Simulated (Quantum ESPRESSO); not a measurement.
# Bands by layer and vacuum level of monolayer InSe, strain +5 %, part 2 of 3

How far below the vacuum do the levels of monolayer InSe, strain +5 % lie, and where along the normal do they sit? Spin–orbit coupling is left out of the bands unless a step names it.

Quantum ESPRESSO 7.5; DFT, PBEsol, plane waves, ultrasoft GBRV pseudopotentials, scalar-relativistic.

So far, gap on the k-mesh (eV): step 2 (relaxation) 0.751.

## Step 3: Self-consistent run

The self-consistent run comes first.

Input file scf.in:

```
&control
  calculation = 'scf'
  prefix = 'pes'
  outdir = './tmp'
  pseudo_dir = './pp'
  tprnfor = .true.
/
&system
  ibrav = 0
  nat = 4
  ntyp = 2
  ecutwfc = 40.0
  ecutrho = 200.0
  occupations = 'smearing'
  nbnd = 28
  smearing = 'fd'
  degauss = 0.00147
/
&electrons
  conv_thr = 2.4e-08
  mixing_beta = 0.3
  electron_maxstep = 120
  mixing_mode = 'local-TF'
/
ATOMIC_SPECIES
Se 78.9710 se_pbesol_v1.uspp.F.UPF
In 114.8180 in_pbesol_v1.4.uspp.F.UPF
CELL_PARAMETERS angstrom
 4.200000130 0.000000000 0.000000000
 -2.100000060 3.637305110 0.000000000
 0.000000000 0.000000000 20.357711410
ATOMIC_POSITIONS crystal
Se 0.333333330 0.666666670 0.624626760
In 0.666666670 0.333333330 0.568007190
In 0.666666670 0.333333330 0.432048370
Se 0.333333330 0.666666670 0.375483510
K_POINTS automatic
6 6 1 0 0 0
```

Started as:

```sh
OMP_NUM_THREADS=1 mpirun -n 4 pw.x -nk 4 -in scf.in > scf.out
```

Log:

```text
[banner, memory and clock lines left out]
Program PWSCF v.7.5 starts

          URL

     Message from routine setup:
     using ibrav=0 with symmetry is DISCOURAGED, use correct ibrav instead

     G-vector sticks info

     bravais-lattice index     =            0
     lattice parameter (alat)  =       7.9368  a.u.
     unit-cell volume          =    2098.7204 (a.u.)^3
     number of atoms/cell      =            4
     number of atomic types    =            2
     number of electrons       =        38.00
     number of Kohn-Sham states=           28
     kinetic-energy cutoff     =      40.0000  Ry
     charge density cutoff     =     200.0000  Ry
     scf convergence threshold =      2.4E-08
     mixing beta               =       0.3000
     number of iterations used =            8  local-TF  mixing
     Exchange-correlation= SLA  PW   PSX  PSC
                           (   1   4  10   8   0   0   0)

     celldm(1)=   7.936850  celldm(2)=   0.000000  celldm(3)=   0.000000
     celldm(4)=   0.000000  celldm(5)=   0.000000  celldm(6)=   0.000000

     crystal axes: (cart. coord. in units of alat)
               a(1) = (   1.000000   0.000000   0.000000 )
               a(2) = (  -0.500000   0.866025   0.000000 )
               a(3) = (   0.000000   0.000000   4.847074 )

     reciprocal axes: (cart. coord. in units 2 pi/alat)
               b(1) = (  1.000000  0.577351 -0.000000 )
               b(2) = (  0.000000  1.154701  0.000000 )
               b(3) = (  0.000000 -0.000000  0.206310 )

     PseudoPot. # 1 for Se read from file:
     ./pp/se_pbesol_v1.uspp.F.UPF
     Pseudo is Ultrasoft + core correction, Zval =  6.0
     Generated by new atomic code, or converted to UPF format
     Using radial grid of  877 points,  6 beta functions with:
                l(1) =   0
                l(2) =   0
                l(3) =   1
                l(4) =   1
                l(5) =   2
                l(6) =   2
     Q(r) pseudized with  8 coefficients,  rinner =    1.300   1.300   1.300
                                                       1.300   1.300

     PseudoPot. # 2 for In read from file:
     ./pp/in_pbesol_v1.4.uspp.F.UPF
     Pseudo is Ultrasoft + core correction, Zval = 13.0
     Generated by new atomic code, or converted to UPF format
     Using radial grid of  889 points,  6 beta functions with:
                l(1) =   0
                l(2) =   0
                l(3) =   1
                l(4) =   1
                l(5) =   2
                l(6) =   2
     Q(r) pseudized with  6 coefficients,  rinner =    1.400   1.400   1.400
                                                       1.400   1.400

     atomic species   valence    mass     pseudopotential
     Se                6.00    78.97100     Se( 1.00)
     In               13.00   114.81800     In( 1.00)

      6 Sym. Ops. (no inversion) found

   Cartesian axes

     site n.     atom                  positions (alat units)
         1        Se     tau(   1) = (  -0.0000000   0.5773500   3.0276121  )
         2        In     tau(   2) = (   0.5000000   0.2886750   2.7531729  )
         3        In     tau(   3) = (   0.5000000   0.2886750   2.0941704  )
         4        Se     tau(   4) = (  -0.0000000   0.5773500   1.8199964  )

     number of k points=     7  Fermi-Dirac smearing, width (Ry)=  0.0015
                       cart. coord. in units 2pi/alat
        k(    1) = (   0.0000000   0.0000000   0.0000000), wk =   0.0555556
        k(    2) = (   0.0000000   0.1924502   0.0000000), wk =   0.3333333
        k(    3) = (   0.0000000   0.3849004   0.0000000), wk =   0.3333333
        k(    4) = (   0.0000000  -0.5773505   0.0000000), wk =   0.1666667
        k(    5) = (   0.1666667   0.2886753   0.0000000), wk =   0.3333333
        k(    6) = (   0.1666667   0.4811254   0.0000000), wk =   0.6666667
        k(    7) = (   0.3333333   0.5773505   0.0000000), wk =   0.1111111

     Dense  grid:   100103 G-vectors     FFT dimensions: (  36,  36, 180)

     Smooth grid:    71555 G-vectors     FFT dimensions: (  32,  32, 160)

     Initial potential from superposition of free atoms

     starting charge      34.9999, renormalised to      38.0000

     negative rho (up, down):  3.760E-04 0.000E+00
     Starting wfcs are   26 randomized atomic wfcs +    2 random wfcs

     per-process dynamical memory:    75.7 Mb

     Self-consistent Calculation

     iteration #  1     ecut=    40.00 Ry     beta= 0.30
     Davidson diagonalization with overlap
     ethr =  1.00E-02,  avg # of iterations =  7.4

     negative rho (up, down):  1.449E-04 0.000E+00

     total energy              =    -353.73577705 Ry
     estimated scf accuracy    <       3.98070460 Ry

     iteration #  2     ecut=    40.00 Ry     beta= 0.30
     Davidson diagonalization with overlap
     ethr =  1.00E-02,  avg # of iterations =  1.0

     negative rho (up, down):  1.880E-04 0.000E+00

     total energy              =    -352.76178843 Ry
     estimated scf accuracy    <       1.96565427 Ry

     iteration #  3     ecut=    40.00 Ry     beta= 0.30
     Davidson diagonalization with overlap
     ethr =  5.17E-03,  avg # of iterations =  2.0

     negative rho (up, down):  2.137E-04 0.000E+00

     total energy              =    -353.09532243 Ry
     estimated scf accuracy    <       0.08028633 Ry

     iteration #  4     ecut=    40.00 Ry     beta= 0.30
     Davidson diagonalization with overlap
     ethr =  2.11E-04,  avg # of iterations = 10.0

     negative rho (up, down):  1.917E-04 0.000E+00

     total energy              =    -353.09891252 Ry
     estimated scf accuracy    <       0.02293363 Ry

     iteration #  5     ecut=    40.00 Ry     beta= 0.30
     Davidson diagonalization with overlap
     ethr =  6.04E-05,  avg # of iterations =  2.0

     negative rho (up, down):  1.804E-04 0.000E+00

     total energy              =    -353.10361755 Ry
     estimated scf accuracy    <       0.00159223 Ry

     iteration #  6     ecut=    40.00 Ry     beta= 0.30
     Davidson diagonalization with overlap
     ethr =  4.19E-06,  avg # of iterations =  6.4

     negative rho (up, down):  3.492E-04 0.000E+00

     total energy              =    -353.10320535 Ry
     estimated scf accuracy    <       0.00099071 Ry

     iteration #  7     ecut=    40.00 Ry     beta= 0.30
     Davidson diagonalization with overlap
     ethr =  2.61E-06,  avg # of iterations =  4.1

     negative rho (up, down):  4.242E-04 0.000E+00

     total energy              =    -353.10340663 Ry
     estimated scf accuracy    <       0.00002938 Ry

     iteration #  8     ecut=    40.00 Ry     beta= 0.30
     Davidson diagonalization with overlap
     ethr =  7.73E-08,  avg # of iterations =  5.0

     negative rho (up, down):  5.870E-04 0.000E+00

     total energy              =    -353.10342191 Ry
     estimated scf accuracy    <       0.00001069 Ry

     iteration #  9     ecut=    40.00 Ry     beta= 0.30
     Davidson diagonalization with overlap
     ethr =  2.81E-08,  avg # of iterations =  2.0

     negative rho (up, down):  6.257E-04 0.000E+00

     total energy              =    -353.10342369 Ry
     estimated scf accuracy    <       0.00000167 Ry

     iteration # 10     ecut=    40.00 Ry     beta= 0.30
     Davidson diagonalization with overlap
     ethr =  4.39E-09,  avg # of iterations =  2.0

     negative rho (up, down):  6.048E-04 0.000E+00

     total energy              =    -353.10342374 Ry
     estimated scf accuracy    <       0.00000204 Ry

     iteration # 11     ecut=    40.00 Ry     beta= 0.30
     Davidson diagonalization with overlap
     ethr =  4.39E-09,  avg # of iterations =  2.0

     negative rho (up, down):  5.644E-04 0.000E+00

     total energy              =    -353.10342355 Ry
     estimated scf accuracy    <       0.00000090 Ry

     iteration # 12     ecut=    40.00 Ry     beta= 0.30
     Davidson diagonalization with overlap
     ethr =  2.36E-09,  avg # of iterations =  1.4

     negative rho (up, down):  4.153E-04 0.000E+00

     total energy              =    -353.10342285 Ry
     estimated scf accuracy    <       0.00000044 Ry

     iteration # 13     ecut=    40.00 Ry     beta= 0.30
     Davidson diagonalization with overlap
     ethr =  1.15E-09,  avg # of iterations =  2.9

     negative rho (up, down):  3.762E-04 0.000E+00

     total energy              =    -353.10342292 Ry
     estimated scf accuracy    <       0.00000004 Ry

     iteration # 14     ecut=    40.00 Ry     beta= 0.30
     Davidson diagonalization with overlap
     ethr =  1.02E-10,  avg # of iterations =  2.0

     negative rho (up, down):  3.613E-04 0.000E+00

     total energy              =    -353.10342295 Ry
     estimated scf accuracy    <       0.00000003 Ry

     iteration # 15     ecut=    40.00 Ry     beta= 0.30
     Davidson diagonalization with overlap
     ethr =  6.61E-11,  avg # of iterations =  2.0

     negative rho (up, down):  3.414E-04 0.000E+00

     End of self-consistent calculation

          k = 0.0000 0.0000 0.0000 (  8855 PWs)   bands (ev):

   -15.7235 -15.5027 -15.5027 -15.4062 -15.4062 -15.4020 -15.4020 -15.2263
   -15.2263 -15.2162 -14.0853 -13.9173  -6.7504  -4.2932  -2.5111  -2.5111
    -2.4109  -2.4109  -1.5465  -0.6674   0.6267   2.7983   2.7983   3.8326
     4.0540   4.0957   4.0957   4.8054

          k = 0.0000 0.1925 0.0000 (  8922 PWs)   bands (ev):

   -15.7210 -15.5628 -15.5019 -15.4860 -15.4147 -15.3944 -15.3887 -15.2563
   -15.2279 -15.1475 -13.8686 -13.7225  -6.7255  -4.6926  -3.5319  -3.1285
    -2.7952  -2.6573  -1.4188   0.3534   1.2744   2.2594   3.1113   3.3974
     4.1190   4.3817   4.6642   5.0169

          k = 0.0000 0.3849 0.0000 (  8964 PWs)   bands (ev):

   -15.7337 -15.6424 -15.6012 -15.5024 -15.4273 -15.3679 -15.3614 -15.2691
   -15.2310 -15.0930 -13.4117 -13.3068  -6.9915  -5.8622  -4.1880  -3.2701
    -3.1392  -3.0786  -1.8733   0.6677   0.6782   2.9868   2.9947   3.4209
     4.7988   4.9705   5.6033   5.6123

          k = 0.0000-0.5774 0.0000 (  9006 PWs)   bands (ev):

   -15.7572 -15.6572 -15.6468 -15.5035 -15.4330 -15.3535 -15.3478 -15.2739
   -15.2325 -15.0737 -13.1563 -13.0760  -7.3246  -6.4392  -4.0156  -3.4759
    -3.2637  -2.9931  -2.4177   0.4876   0.5133   2.7135   2.9171   3.4558
     5.5204   5.8578   5.9754   6.3085

          k = 0.1667 0.2887 0.0000 (  8978 PWs)   bands (ev):

   -15.7248 -15.6279 -15.5739 -15.5049 -15.4205 -15.3791 -15.3713 -15.2639
   -15.2320 -15.1045 -13.5315 -13.4158  -6.8466  -5.4927  -4.0033  -3.5065
    -3.2664  -3.1304  -1.6334   1.0863   1.5901   2.1611   3.2715   3.3883
     4.0883   4.7297   5.0937   5.3651

          k = 0.1667 0.4811 0.0000 (  8965 PWs)   bands (ev):

   -15.7485 -15.6587 -15.6416 -15.5104 -15.4239 -15.3643 -15.3549 -15.2660
   -15.2375 -15.0757 -13.1591 -13.0783  -7.2006  -6.2583  -4.2769  -3.8671
    -3.6786  -2.9002  -2.2680   1.1699   1.1742   2.6136   3.3052   3.3558
     4.8359   5.7061   5.7370   6.0633

          k = 0.3333 0.5774 0.0000 (  9018 PWs)   bands (ev):

   -15.7535 -15.6641 -15.6576 -15.5180 -15.4157 -15.3706 -15.3550 -15.2531
   -15.2507 -15.0696 -13.0256 -12.9582  -7.2417  -6.3293  -4.7887  -4.4438
    -3.3105  -2.7809  -2.6348   1.1836   1.5149   2.5614   3.8304   4.0638
     5.1809   5.6366   6.0701   6.2098

     the Fermi energy is    -1.0249 ev

!    total energy              =    -353.10342299 Ry
     estimated scf accuracy    <          3.6E-09 Ry
     smearing contrib. (-TS)   =      -0.00000000 Ry
     internal energy E=F+TS    =    -353.10342299 Ry

     The total energy is F=E-TS. E is the sum of the following terms:
     one-electron contribution =   -1094.74282524 Ry
     hartree contribution      =     561.85062339 Ry
     xc contribution           =    -133.48353234 Ry
     ewald contribution        =     313.27231120 Ry

     convergence has been achieved in  15 iterations

     negative rho (up, down):  3.414E-04 0.000E+00

     Forces acting on atoms (cartesian axes, Ry/au):

     atom    1 type  1   force =     0.00000000    0.00000000    0.00297890
     atom    2 type  2   force =     0.00000000    0.00000000    0.00043394
     atom    3 type  2   force =     0.00000000   -0.00000000   -0.00021244
     atom    4 type  1   force =     0.00000000    0.00000000   -0.00320040

     Total force =     0.004399     Total SCF correction =     0.000070

     XML data file, charge density, pseudopotentials, collected wavefunctions

                                        0.00s GPU  (     127 calls)
```

It took 18 s on 4 MPI ranks of AMD EPYC 9R14 (Zen 4), shared host; 73 s of CPU time.

Numbers from this step:

* free energy: -4804.2168 eV
* Fermi energy: -1.025 eV

## Step 4: Planar potential and vacuum level

pp.x writes the bare plus Hartree potential and average.x takes its planar mean, whose flat part in the vacuum is the vacuum level.

Input file pp.in:

```
&inputpp
  prefix = 'pes'
  outdir = './tmp'
  filplot = 'v.dat'
  plot_num = 11
/
```

Input file average.in:

```
1
v.dat
1.0
400
3
3.779
```

Started as:

```sh
OMP_NUM_THREADS=1 pp.x -in pp.in > pp.out
OMP_NUM_THREADS=1 average.x < average.in > average.out
```

Log:

```text
[banner, memory and clock lines left out]
Program POST-PROC v.7.5 starts

          URL

     ./tmp/pes.save/

     IMPORTANT: XC functional enforced from input :
     Exchange-correlation= PBESOL
                           (   1   4  10   8   0   0   0)
     Any further DFT definition will be discarded
     Please, verify this is what you really want

     G-vector sticks info

     negative rho (up, down):  3.414E-04 0.000E+00

     Calling punch_plot, plot_num =  11
     Writing data to file  v.dat
     Message from routine chdens:
     namelist plot not found or invalid, exiting
```

It took 3.5 s on 1 MPI rank.

Numbers from this step:

| Quantity | Value |
| --- | --- |
| ionisation potential, upper face | 5.744 eV |
| upper vacuum level less the lowest empty level (Kohn–Sham affinity) | 4.993 eV |
| ionisation potential, lower face | 5.744 eV |

From the valence-band maximum. The planar mean, electrostatic potential by z:

```csv
z (Å),"planar mean, electrostatic potential (eV)"
0,5.74
2,5.74
4,5.74
6,5.46
8,-9.16
10,2.91
12,-8.10
14,4.92
16,5.74
18,5.74
20,5.74
```

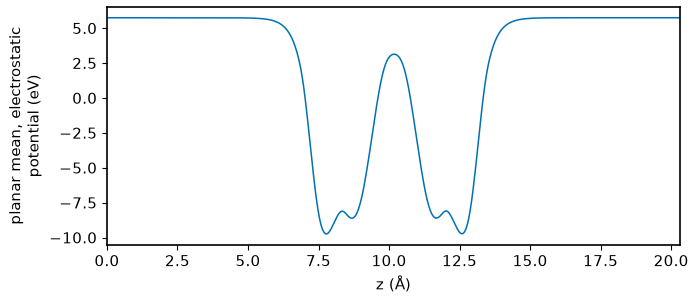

Planar mean, electrostatic potential against z.

(Part 2 of 3 ends here.)

[Logs are printed without paths, hosts, clocks, repeated set-up lines and the standing remarks that a program may print on its own settings, such as how far it seeks lower states.]

[Hosts, paths, dates, database ids (printed as entryN), source tags and the programs' standing remarks are cut or masked in the printed files.]

[Maps of the electrostatic potential energy from the unnamed code leave out the sawtooth potential of an applied field or a dipole correction, so their vacuum need not be flat; work functions include it.]
